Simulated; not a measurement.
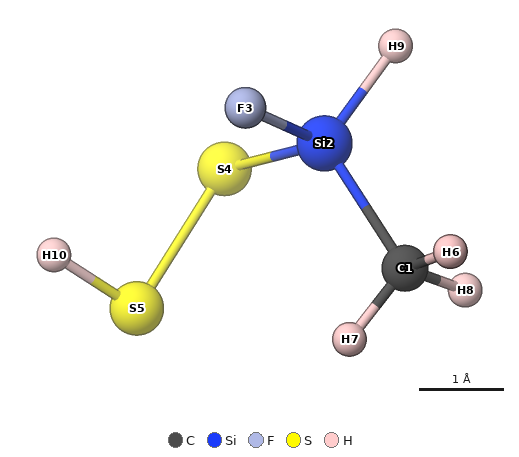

Figure 1. The structure (ball-and-stick view, seen at a tilt; atoms are numbered from 1 in the order of the input).

## Single-point calculation of CH5FS2Si

- system: CH5FS2Si, SMILES C[SiH](F)SS
- method: RKS B97M-V/def2-TZVPP

The geometry comes from this level: PBE0-D4/def2-TZVP.

## Input file
```yaml
crystal:
  periodic: [false, false, false]
  atoms:
    - {symbol: C, position_ang: [-0.829045, -0.496278, 1.057387]}
    - {symbol: Si, position_ang: [0.534973, -0.742770, -0.163231]}
    - {symbol: F, position_ang: [1.886630, -0.157673, 0.464160]}
    - {symbol: S, position_ang: [0.171891, 0.195593, -2.046834]}
    - {symbol: S, position_ang: [-0.201612, 2.116865, -1.381611]}
    - {symbol: H, position_ang: [-0.559840, -0.947558, 2.015656]}
    - {symbol: H, position_ang: [-1.019683, 0.566911, 1.214080]}
    - {symbol: H, position_ang: [-1.746373, -0.966129, 0.695762]}
    - {symbol: H, position_ang: [0.772903, -2.166096, -0.508714]}
    - {symbol: H, position_ang: [1.073255, 2.545935, -1.343656]}
basis:
  gaussian: {orbitals: def2-TZVPP}
hamiltonian: {xc: {name: B97M-V}}
output: {orbitals: {seedname: orbitals}}
```

Launch command:
```bash
dft run in.yaml --threads 4 --pin off --events-out ev --progress --plain --max-ram 10444MiB
```

## What the program printed
```
Functional definition: B97M-V
  name "B97M-V"
  cite "Mardirossian & Head-Gordon, J. Chem. Phys. 142, 074111 (2015) doi:10.1063/1.4907719"
  cite "Becke, J. Chem. Phys. 107, 8554 (1997) doi:10.1063/1.475007"
  cite "Vydrov & Van Voorhis, J. Chem. Phys. 133, 244103 (2010) doi:10.1063/1.3521275"
  # Of w^i u^j: cxij and so on, Table III.
  parameter cx00 = 1.000
  parameter cx01 = 1.308
  parameter cx02 = 1.901
  parameter cx10 = 0.416
  parameter cx11 = 3.070
  parameter css00 = 1.000
  parameter css02 = -1.855
  parameter css10 = -5.668
  parameter css32 = -20.497
  parameter css42 = -20.364
  parameter cos00 = 1.000
  parameter cos01 = 1.573
  parameter cos03 = -6.298
  parameter cos10 = 2.535
  parameter cos32 = -6.427
  parameter b = 6.0
  parameter c = 0.01
  gx(w, u) = cx00 + cx01*u + cx02*u^2 + (cx10 + cx11*u)*w
  gss(w, u) = css00 + css02*u^2 + css10*w + (css32*w^3 + css42*w^4)*u^2
  gos(w, u) = cos00 + cos01*u + cos03*u^3 + cos10*w + cos32*w^3*u^2
  exchange = spin_sum(e_x_unif_s*gx(b97_w, b97_u_x))
  correlation = spin_sum(e_c_pw_mod_same_spin*gss(b97_w, b97_u_same))
      + integral(e_c_pw_mod_opposite_spin*gos(b97_w_opposite, b97_u_opposite)) + vv10(b, c)
1487 factors; their error is unknown
mean field evaluation 1: about -33373.9321 eV, gradient 5.9e1 eV
mean field evaluation 2: about -33367.2127 eV, gradient 7.9e1 eV
mean field evaluation 4: about -33381.0914 eV, gradient 5.4e0 eV
mean field evaluation 8: about -33381.1603 eV, gradient 2.6e-1 eV
mean field evaluation 16: about -33381.1296 eV, gradient 1.7e-3 eV
mean field -33381.12961662 eV, -1226.7338868684 hartree, gradient 1.6e-5 eV, S^2 0.000000; 0 other end points of the search recorded, 0 dependent functions left out
reference -33381.12967665 eV, -1226.7338890744 hartree; 33, 33 occupied and 225, 225 virtual orbitals, 1487 factors
Total energy: -33381.12967665 eV, -1226.7338890744 hartree
```

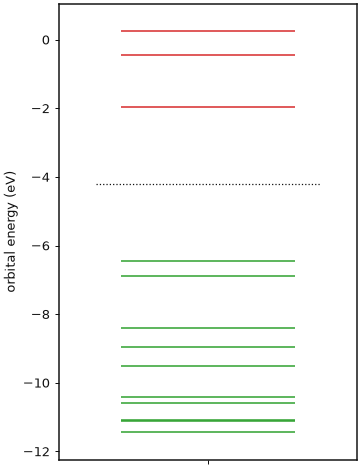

Figure 2. Orbital energies near the frontier; the dotted line parts filled from empty levels, and levels within 0.02 eV of each other stand side by side. Highest filled −6.46 eV, lowest empty −1.97 eV, 4.49 eV apart.

## Key numbers

- outcome: converged
- total energy: −33381.1297 eV
- SCF solution under orbital rotations: stable
- HOMO: −6.46 eV
- LUMO: −1.97 eV
- hardware: 4 threads of AMD EPYC, 23 GiB of memory available, shared host
- wall time: 7.5 s (CPU time 27 s)
- peak memory: 0.48 GiB
